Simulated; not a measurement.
# Cd_i (6-fold void) (0) in a 72-atom cell of CdSe (P6_3mc)

How does the lattice of CdSe (P6_3mc) respond to Cd_i (6-fold void) at charge 0, and which states lie at the filling edge? The model is a cell of 72 host atoms with 1 Cd put in.

Method: plane-wave PAW DFT, r2SCAN; relaxation and single points of a defect supercell.

### Step 1. Starting point

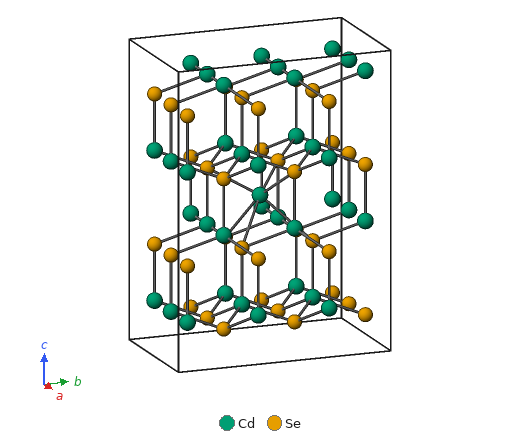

The starting structure, seen slightly off an axis (cadmium teal, selenium orange). Bonds to atoms that aren't drawn are left out.

The cell holds 73 atoms: 37 Cd and 36 Se. Its edges and angles: a = 13.023 Å, b = 13.023 Å, c = 14.159 Å, α = 90.0°, β = 90.0°, γ = 120.0°. It derives from CdSe (space group P6_3mc). Nearest the centre at fractional (0.667, 0.667, 0.344): Cd73 at 0.00 Å, Cd66 at 2.84 Å, Se68 at 2.84 Å, Cd42 at 2.84 Å, Se44 at 2.84 Å, Cd34 at 2.84 Å, Se36 at 2.84 Å, Se67 at 3.34 Å.

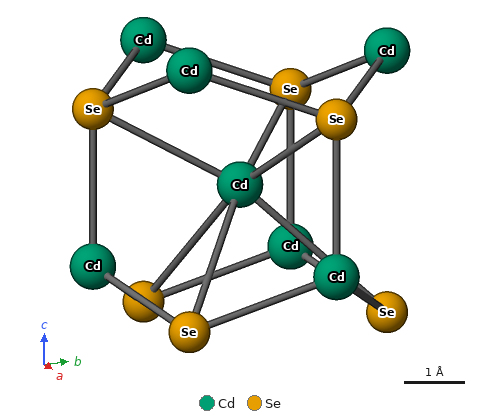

The atoms within 5 Å of the centre.

Known beforehand: the electronic dielectric constant, (8.02, 8.02, 8.09), and the static one, (11.43, 11.43, 12.09), computed on the host (DFPT, PBEsol, on the r2SCAN cell), and a cell off the functional's own equilibrium shifts the ionic part.

The cell's shortest repeat is 13.0 Å.

The total moment is held at 2 μB.

### Step 2. Geometry, r2SCAN

Random displacements of about 0.05 Å break the site symmetry at the start, so that the relaxation can reach a distorted minimum if there is one. Forces are taken at one point at (¼, ¼, ¼). The moment is locked at 2 μB to get this spin state; other moments, where tried, are runs of their own.

Contents of q0_M2.relax/input.yaml:

```yaml
crystal:
  lattice:
    - [13.02269516, 0.0, 0.0]
    - [-6.51134758, 11.27798483, 0.0]
    - [0.0, 0.0, 14.15932694]
  atoms:
    - { symbol: Cd, position: [0.11111111, 0.22222222, 2.861e-05] }
    - { symbol: Cd, position: [0.22222222, 0.11111111, 0.25002861] }
    - { symbol: Se, position: [0.11111111, 0.22222222, 0.18797139] }
    - { symbol: Se, position: [0.22222222, 0.11111111, 0.43797139] }
    - { symbol: Cd, position: [0.11111111, 0.22222222, 0.50002861] }
    - { symbol: Cd, position: [0.22222222, 0.11111111, 0.75002861] }
    - { symbol: Se, position: [0.11111111, 0.22222222, 0.68797139] }
    - { symbol: Se, position: [0.22222222, 0.11111111, 0.93797139] }
    - { symbol: Cd, position: [0.11111111, 0.55555556, 2.861e-05] }
    - { symbol: Cd, position: [0.22222222, 0.44444444, 0.25002861] }
    - { symbol: Se, position: [0.11111111, 0.55555556, 0.18797139] }
    - { symbol: Se, position: [0.22222222, 0.44444444, 0.43797139] }
    - { symbol: Cd, position: [0.11111111, 0.55555556, 0.50002861] }
    - { symbol: Cd, position: [0.22222222, 0.44444444, 0.75002861] }
    - { symbol: Se, position: [0.11111111, 0.55555556, 0.68797139] }
    - { symbol: Se, position: [0.22222222, 0.44444444, 0.93797139] }
    - { symbol: Cd, position: [0.11111111, 0.88888889, 2.861e-05] }
    - { symbol: Cd, position: [0.22222222, 0.77777778, 0.25002861] }
    - { symbol: Se, position: [0.11111111, 0.88888889, 0.18797139] }
    - { symbol: Se, position: [0.22222222, 0.77777778, 0.43797139] }
    - { symbol: Cd, position: [0.11111111, 0.88888889, 0.50002861] }
    - { symbol: Cd, position: [0.22222222, 0.77777778, 0.75002861] }
    - { symbol: Se, position: [0.11111111, 0.88888889, 0.68797139] }
    - { symbol: Se, position: [0.22222222, 0.77777778, 0.93797139] }
    - { symbol: Cd, position: [0.44444444, 0.22222222, 2.861e-05] }
    - { symbol: Cd, position: [0.55555556, 0.11111111, 0.25002861] }
    - { symbol: Se, position: [0.44444444, 0.22222222, 0.18797139] }
    - { symbol: Se, position: [0.55555556, 0.11111111, 0.43797139] }
    - { symbol: Cd, position: [0.44444444, 0.22222222, 0.50002861] }
    - { symbol: Cd, position: [0.55555556, 0.11111111, 0.75002861] }
    - { symbol: Se, position: [0.44444444, 0.22222222, 0.68797139] }
    - { symbol: Se, position: [0.55555556, 0.11111111, 0.93797139] }
    - { symbol: Cd, position: [0.44444444, 0.55555556, 2.861e-05] }
    - { symbol: Cd, position: [0.55555556, 0.44444444, 0.25002861] }
    - { symbol: Se, position: [0.44444444, 0.55555556, 0.18797139] }
    - { symbol: Se, position: [0.55555556, 0.44444444, 0.43797139] }
    - { symbol: Cd, position: [0.44444444, 0.55555556, 0.50002861] }
    - { symbol: Cd, position: [0.55555556, 0.44444444, 0.75002861] }
    - { symbol: Se, position: [0.44444444, 0.55555556, 0.68797139] }
    - { symbol: Se, position: [0.55555556, 0.44444444, 0.93797139] }
    - { symbol: Cd, position: [0.44444444, 0.88888889, 2.861e-05] }
    - { symbol: Cd, position: [0.55555556, 0.77777778, 0.25002861] }
    - { symbol: Se, position: [0.44444444, 0.88888889, 0.18797139] }
    - { symbol: Se, position: [0.55555556, 0.77777778, 0.43797139] }
    - { symbol: Cd, position: [0.44444444, 0.88888889, 0.50002861] }
    - { symbol: Cd, position: [0.55555556, 0.77777778, 0.75002861] }
    - { symbol: Se, position: [0.44444444, 0.88888889, 0.68797139] }
    - { symbol: Se, position: [0.55555556, 0.77777778, 0.93797139] }
    - { symbol: Cd, position: [0.77777778, 0.22222222, 2.861e-05] }
    - { symbol: Cd, position: [0.88888889, 0.11111111, 0.25002861] }
    - { symbol: Se, position: [0.77777778, 0.22222222, 0.18797139] }
    - { symbol: Se, position: [0.88888889, 0.11111111, 0.43797139] }
    - { symbol: Cd, position: [0.77777778, 0.22222222, 0.50002861] }
    - { symbol: Cd, position: [0.88888889, 0.11111111, 0.75002861] }
    - { symbol: Se, position: [0.77777778, 0.22222222, 0.68797139] }
    - { symbol: Se, position: [0.88888889, 0.11111111, 0.93797139] }
    - { symbol: Cd, position: [0.77777778, 0.55555556, 2.861e-05] }
    - { symbol: Cd, position: [0.88888889, 0.44444444, 0.25002861] }
    - { symbol: Se, position: [0.77777778, 0.55555556, 0.18797139] }
    - { symbol: Se, position: [0.88888889, 0.44444444, 0.43797139] }
    - { symbol: Cd, position: [0.77777778, 0.55555556, 0.50002861] }
    - { symbol: Cd, position: [0.88888889, 0.44444444, 0.75002861] }
    - { symbol: Se, position: [0.77777778, 0.55555556, 0.68797139] }
    - { symbol: Se, position: [0.88888889, 0.44444444, 0.93797139] }
    - { symbol: Cd, position: [0.77777778, 0.88888889, 2.861e-05] }
    - { symbol: Cd, position: [0.88888889, 0.77777778, 0.25002861] }
    - { symbol: Se, position: [0.77777778, 0.88888889, 0.18797139] }
    - { symbol: Se, position: [0.88888889, 0.77777778, 0.43797139] }
    - { symbol: Cd, position: [0.77777778, 0.88888889, 0.50002861] }
    - { symbol: Cd, position: [0.88888889, 0.77777778, 0.75002861] }
    - { symbol: Se, position: [0.77777778, 0.88888889, 0.68797139] }
    - { symbol: Se, position: [0.88888889, 0.77777778, 0.93797139] }
    - { symbol: Cd, position: [0.666667, 0.666667, 0.344] }
  host:
    repeats: [3, 3, 2]
    atoms:
      - { symbol: Cd, position: [0.33333333, 0.66666667, 5.722e-05] }
      - { symbol: Cd, position: [0.66666667, 0.33333333, 0.50005722] }
      - { symbol: Se, position: [0.33333333, 0.66666667, 0.37594278] }
      - { symbol: Se, position: [0.66666667, 0.33333333, 0.87594278] }
basis:
  ecutwfc: 500
  xc_grid: 2
hamiltonian:
  xc: r2scan
  pseudopotentials: { kind: paw, paw: { folder: soft_1 } }
kpoints:
  mp_grid: { grid: [1, 1, 1], shift: [0.25, 0.25, 0.25] }
magnetization:
  spin_polarized: true
  initial_magnetization: 2
  spin_locking: { lock_magnetization: hard }
scf:
  occupations: { method: fixed }
  max_iter: 100
output:
  forces: true
  charged_corrections:
    epsilon: [8.02, 8.02, 8.09]
    static_epsilon: [11.43, 11.43, 12.09]
    defect_position: [0.666667, 0.666667, 0.344]
relax:
  f_tol: 0.02
  max_steps: 80
  random_displacement: { amplitude: 0.05, seed: 2431 }
checkpoint:
  write: "../q0_M2.relax.run"
  compress: false
  write_wavefunctions: true
  write_every: 100000
```

Launch:

```console
> dft run input.yaml --threads 32 --pin off --max-ram 56524MiB --backend cuda --events-out ev --progress --plain --runs-dir out --max-vram 78GiB
```

What it wrote:

```text
Warning: This run holds its total moment fixed (magnetization.spin_locking.lock_magnetization: hard) and mixes its density by anderson or broyden (scf.mixing.algorithm, typed or taken by auto). Slabs  [...]
Engine: dft, aarch64-unknown-linux-gnu
[...]
Pseudopotential: Cd, paw, valence charge 20, recommended cutoff 500 eV (meta_gga), soft_1/Cd.paw
Pseudopotential: Se, paw, valence charge 16, recommended cutoff 500 eV (meta_gga), soft_1/Se.paw
Functional definition: r2SCAN
[...]
Crystal: 73 atoms, lattice volume = 2079.577 Å³
Basis set: ecut = 500 eV, 52785 PW (Γ), exchange–correlation on 192×192×216 points (8 copies of the dense FFT grid, shifted against one another)
Bands: 791, of which v1, the nominal top of the filled ones, is band 658 counted from 1 (657 counted from 0)
[...]
k-points: 1
[...]
SCF iter  11: F=-503190.312548 eV  HF=-503190.312544 eV  |F-HF|=4.50e-6  |Δ(HF+E_count)|=   1.38e-5  Δρ=1.27e-5 (↑1.19e-5 ↓1.27e-5)  dr2=7.83e-6  dr2_τ=6.72e-8  dr2_m=5.45e-8  M=2.000 μB ∫|m|=2.124 μB [...]
SCF 1 converged in 11 iterations: F = -503190.312548 eV  dr2 = 7.83e-6
[...]
relax step   1: F+E_penalty+E_count = -503190.31254802 eV  Δ(F+E_penalty+E_count) = +0.000e0 eV  max|allowed force component| = 1.018e0 eV/Å  Δτ_max = 0.0000 Å  (11 SCF iters, dr2 threshold 1.00e-5 eV [...]
[...]
SCF 3 converged in 8 iterations: F = -503191.231083 eV  dr2 = 1.18e-5
[...]
SCF 5 converged in 10 iterations: F = -503191.234128 eV  dr2 = 2.83e-8
relax step   5: F+E_penalty+E_count = -503191.23412772 eV  Δ(F+E_penalty+E_count) = -1.041e-3 eV  max|allowed force component| = 1.167e-2 eV/Å  Δτ_max = 0.0247 Å  (10 SCF iters, accepted)
[...]
SCF 6 converged in 2 iterations: F = -503191.234128 eV  dr2 = 1.78e-8
[...]
SCF converged after 2 iterations
[...]
```

The job ended after 20 s (1 × NVIDIA GB200 with 32 threads of Arm Neoverse V2, shared host; peak memory 6.7 GiB).

Relaxation path:

| step | energy less that of the first step (eV) | largest force component (eV/Å) |
| --- | --- | --- |
| 1 | 0.0000 | 1.0178 |
| 2 | -0.6558 | 0.5765 |
| 3 | -0.9185 | 0.0443 |
| 4 | -0.9205 | 0.0227 |
| 5 | -0.9216 | 0.0117 |

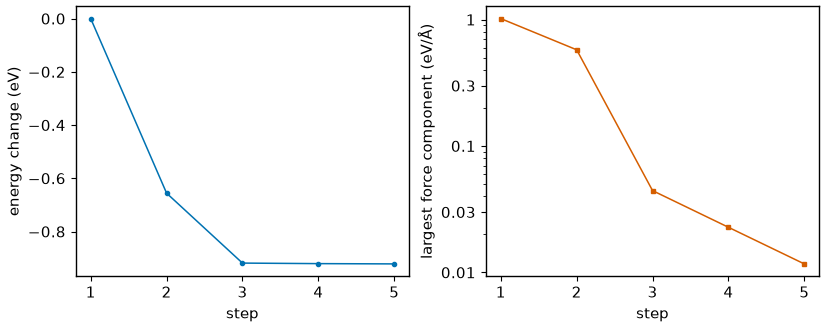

Energy and largest force along the relaxation.

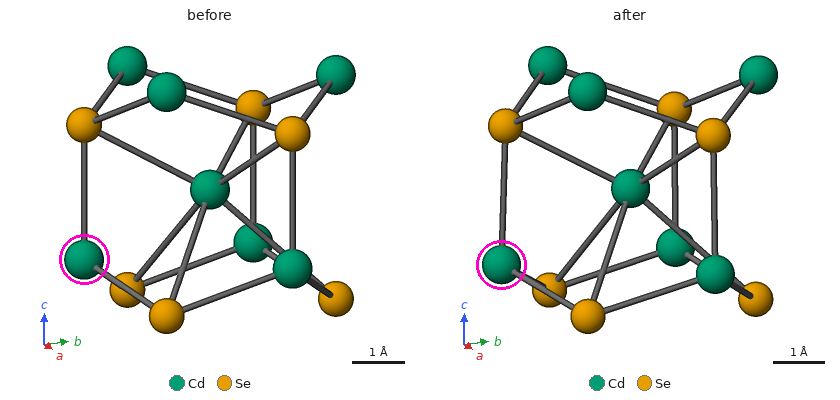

Before and after: the atoms that start within 5 Å of the centre. Cd34, which moves most, is ringed if it is among them.

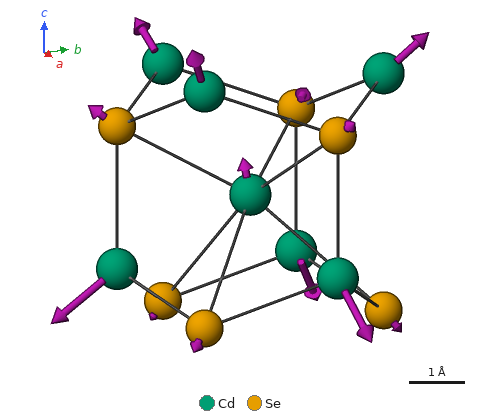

Displacements in the relaxation from the typed sites near the centre, exaggerated, the mean shift taken out; the longest in the cell stands for 0.16 Å.

The atoms that moved most (Å, from the sites as typed, ahead of the random displacement, the mean shift of all atoms taken out):

| atom | dx | dy | dz | length |
| --- | --- | --- | --- | --- |
| Cd34 | 0.014 | -0.124 | -0.096 | 0.158 |
| Cd66 | 0.100 | 0.044 | -0.106 | 0.152 |
| Cd42 | -0.088 | 0.054 | -0.102 | 0.145 |
| Cd61 | 0.065 | -0.032 | 0.078 | 0.106 |
| Cd37 | -0.067 | -0.035 | 0.070 | 0.103 |
| Cd69 | -0.010 | 0.078 | 0.065 | 0.102 |
| Cd45 | -0.080 | 0.039 | 0.044 | 0.099 |
| Cd29 | -0.005 | -0.083 | 0.049 | 0.097 |

The largest force component ends at 0.0117 eV/Å, within the tolerance of 0.02 eV/Å. The energy fell by 0.92 eV, counted from the randomly displaced start.

Neighbours of Cd73 at the end:

```csv
atom,distance (Å)
Se68,2.855
Se36,2.857
Se44,2.867
Cd42,3.003
Cd34,3.007
Cd66,3.011
Se35,3.383
Se59,3.406
Cd37,3.408
Se67,3.409
Cd61,3.413
Cd69,3.418
```

### Step 3. Single point on the relaxed structure

Defect states can disperse in a cell of this size, so the energy is taken again at a 2×2×2 shifted mesh, on the relaxed structure. This run also reports how far each state near the gap is spread, and the spin density at the nuclei.

The sampling is now a 2×2×2 shifted mesh.

Contents of q0_M2.point/input.yaml:

```yaml
crystal:
  checkpoint: "../q0_M2.relax.run"
  host: checkpoint
basis:
  ecutwfc: 500
  xc_grid: 2
hamiltonian:
  xc: r2scan
  pseudopotentials: { kind: paw, paw: { folder: soft_1 } }
kpoints:
  mp_grid: { grid: [2, 2, 2], shift: [0.5, 0.5, 0.5] }
magnetization:
  spin_polarized: true
  initial_magnetization: 2
  spin_locking: { lock_magnetization: hard }
scf:
  occupations: { method: fermi_dirac, width: 0.01 }
  max_iter: 100
output:
  forces: true
  eigenvalues: true
  charged_corrections:
    epsilon: [8.02, 8.02, 8.09]
    static_epsilon: [11.43, 11.43, 12.09]
    defect_position: [0.666667, 0.666667, 0.344]
  eigenstates: { localisation: true }
  populations: true
  efg: {}
  band_densities: [{ bands: [v1, v1] }, { bands: [c1, c1] }]
  write_density: true
  write_potential: true
  volumetric_format: npy
  elf: true
checkpoint:
  read: "../q0_M2.relax.run"
  write: "../q0_M2.point.run"
  compress: false
  write_wavefunctions: false
  write_every: 100000
```

What it wrote:

```text
[...]
crystal.checkpoint: the structure is that of <dir>, a `relax` run, at its step 5: its result, under r2scan at a charge of 0 e; 73 atoms read, 0 with a starting moment; crystal.structure_sha256 for thi [...]
Cd: output.efg is read without spin–orbit coupling, which moves field gradients at and beside such atoms by some per cent and up to a factor of two; PAW files take it under magnetization.noncollinear  [...]
[...]
Crystal: 73 atoms, lattice volume = 2079.577 Å³
Basis set: ecut = 500 eV, 52785 PW (Γ), exchange–correlation on 192×192×216 points (8 copies of the dense FFT grid, shifted against one another)
[...]
k-points: 4 of 8 (time reversal used)
[...]
SCF iter   1: F=—  HF=-503190.468719 eV  |F-HF|=—  |Δ(HF+E_count)|=         —  Δρ=4.00e-4 (↑3.17e-4 ↓4.00e-4)  dr2=1.14e-2  dr2_τ=5.04e-5  dr2_m=4.86e-4  M=2.000 μB ∫|m|=2.102 μB  β_m=1.20  ethr=9.24e [...]
[...]
SCF 1 converged in 11 iterations: F = -503190.499559 eV  dr2 = 1.12e-8
[...]
SCF converged after 11 iterations
[...]
--- Löwdin populations: 73 sites ---
[...]
spilling = 0.004994 (of n_electrons = 1316.000000)
--- Band densities, each state counted as filled ---
[...]
```

It took 32 s on 1 × NVIDIA GB200 with 32 threads; peak memory 8.8 GiB; 7.3 min of CPU time.

Under r2SCAN at a 2×2×2 shifted mesh the largest force component on this structure is 0.05 eV/Å.

States next to the filling edge at the first k-point, on the run's own zero (eigenstates.tsv). The participation number counts the atoms that a state is spread over, of 73; bands count from 0.

```
spin  band  energy (eV)  occupation  participation  largest share on  share
down   651        6.375        1.00           44.8              Se72   0.04
down   652        6.402        1.00           43.3              Se64   0.05
down   653        6.417        1.00           47.9              Se48   0.04
down   654        6.426        1.00           46.0              Se32   0.04
down   655        6.570        1.00           49.4               Se3   0.03
down   656        6.620        1.00           46.7               Se8   0.04
down   657        8.611        0.00            9.7              Cd73   0.28
down   658        9.235        0.00           64.4              Cd73   0.05
down   659        9.672        0.00           58.8              Cd45   0.04
down   660        9.737        0.00           60.3              Cd37   0.03
down   661        9.945        0.00           55.1              Cd61   0.04
  up   653        6.401        1.00           47.2              Se48   0.04
  up   654        6.412        1.00           45.4              Se32   0.04
  up   655        6.554        1.00           48.8               Se3   0.03
  up   656        6.606        1.00           46.1               Se8   0.04
  up   657        8.198        1.00            8.2              Cd73   0.31
  up   658        9.169        1.00           70.2              Cd73   0.03
  up   659        9.619        0.00           55.0              Cd45   0.04
  up   660        9.692        0.00           60.2              Cd42   0.04
  up   661        9.889        0.00           51.3              Cd61   0.04
  up   662        9.984        0.00           48.0              Cd34   0.06
  up   663       10.085        0.00           59.4              Cd73   0.04
```

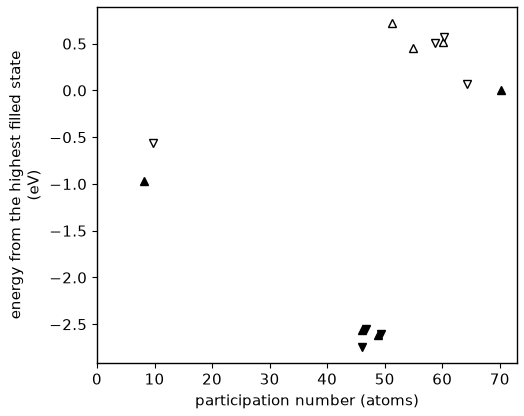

States next to the filling edge at the first k-point: energy against spread. Filled marks are occupied, open marks empty; triangles up and down are the spins.

Under r2SCAN at the first k-point of a 2×2×2 shifted mesh, the highest filled state is spin up, spread over 70 of 73 atoms, and the lowest empty one, 0.56 eV below it, is spin down, spread over 10 of 73 atoms.

The largest moments in the atoms' spheres: Cd73 0.24, Se44 0.05, Se36 0.05, Se68 0.05, Se59 0.04, Se35 0.04 μB.

Isotropic hyperfine couplings from the contact spin densities (Fermi contact term with core polarisation, no dipolar part), the largest:

| atom | isotope | distance from the centre (Å) | contact spin density (e/Å³) | A (MHz) |
| --- | --- | --- | --- | --- |
| Cd73 | 111Cd | 0.05 | 57.5 | -4056.4 |
| Cd21 | 111Cd | 5.56 | 3.74 | -263.8 |
| Cd29 | 111Cd | 5.57 | 3.60 | -253.6 |
| Cd45 | 111Cd | 5.58 | 3.06 | -216.1 |
| Se68 | 77Se | 2.87 | 2.72 | 172.3 |
| Se36 | 77Se | 2.89 | 2.67 | 169.1 |
| Se44 | 77Se | 2.89 | 2.51 | 159.0 |
| Se35 | 77Se | 3.35 | 2.14 | 135.8 |
| Cd37 | 111Cd | 3.45 | 1.89 | -133.4 |
| Cd69 | 111Cd | 3.45 | 1.89 | -133.0 |

From the caveats of place-levels on the r2SCAN run of this state at a 2×2×2 shifted mesh, each cut to its opening words:

- charge 0 (2 μB): its moments are held at its close (magnetization.spin_locking), by a field of 0.412 eV a Bohr magneton, and its energy and levels are of the state that this [...]
- charge 0 (2 μB): flagged: stability check not made

### Step 4. Summary of results

* charge: 0
* total moment: 2.00 μB, locked in the input
* energy over the lowest state of this charge, uncorrected: 0.66 eV
* energy gained in the first finished relaxation of this state as set up: 0.92 eV, from the start as set up
* largest displacement from the places given at the start: 0.16 Å
* neighbours of Cd73: Se 2.85, Se 2.86, Se 2.87, Cd 3.00, Cd 3.01, Cd 3.01 Å
* highest filled state at the first k-point: spin up, spread over 70 of 73 atoms
* lowest empty state at the first k-point: 0.56 eV below it, spin down, spread over 10 of 73 atoms

What this shows: At charge 0 the cell relaxes by 0.92 eV from its start (a figure that depends in part on that start) in its first finished relaxation; after the last one (r2SCAN) atoms stand up to 0.16 Å from the places given at the start; at the first k-point the highest filled state is spread over 70 of 73 atoms and the lowest empty one lies 0.56 eV below it. place-levels (r2SCAN) holds charge 0 at 0 μB (lowest) and 2 μB (0.66 eV over the lowest), and puts (+1/0) at 1.32 eV (with band filling) (no change of the lowest state) and (0/−1) at 1.10 eV (with band filling) (no change of the lowest state) above the valence top, with a gap of 1.10 eV. Another run of this charge, with another spin or start, lies 0.66 eV lower under r2SCAN at a 2×2×2 shifted mesh, so this is not the ground state. The energy fell by 0.922 eV from the randomly displaced start; against the sites as typed, Cd34 ends farthest off, by 0.16 Å, once the mean shift is taken out. Under r2SCAN the spin or a carrier reads as spread out; as far as it is, those hyperfine couplings shrink as the cell grows and aren't those of a centre alone. Limits: r2SCAN makes the gap too small and tends to spread out bound carriers; spin–orbit coupling, which can matter with heavy atoms, is left out.

[Logs are printed without paths, hosts, clocks, repeated set-up lines and the standing remarks that a program may print on its own settings, such as how far it seeks lower states.]

[Hosts, paths, dates, database ids (printed as entryN), source tags and the programs' standing remarks are cut or masked in the printed files.]

[A defect's name tells the site on which it was built; relaxed atoms can leave that site.]

[For some hosts the program warned that the k-mesh of the response run may be too coarse for force constants and the static dielectric constant; such warnings are not shown here.]
